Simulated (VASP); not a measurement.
# The crystal structure of TlNi₂S₂

TlNi₂S₂ in the tetragonal space group I4/mmm, with a = 3.724 Å and c = 12.489 Å. This is the relaxed structure, by PBEsol in VASP.

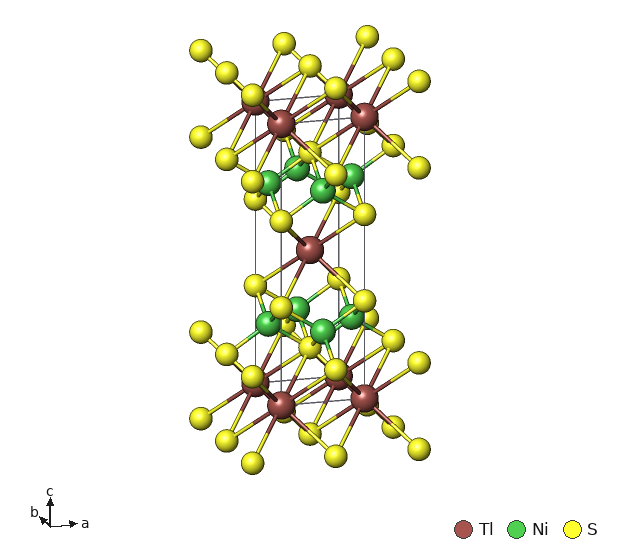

Thin lines mark the conventional cell. Atoms beyond the cell are drawn where they complete the neighbours of those inside.

## Read from the plot

1. By how many S atoms is Tl surrounded, and in which shape?
2. By how many S atoms is Ni surrounded, and in which shape?
3. And seen from S: to which atoms is it bound?

## Answers

1. Eight S, at the corners of a cube, 3.26 Å away.
2. Four S, at the corners of a tetrahedron, 2.22 Å away.
3. To four Ni and four Tl.

The run (VASP, cell relaxation, PBEsol, spin-polarised, TlNi2S2, 5 atoms, k-mesh 8×8×8, cutoff 600 eV) took 50 s on 8 MPI ranks of Intel Xeon 6975P-C (Granite Rapids), shared host.
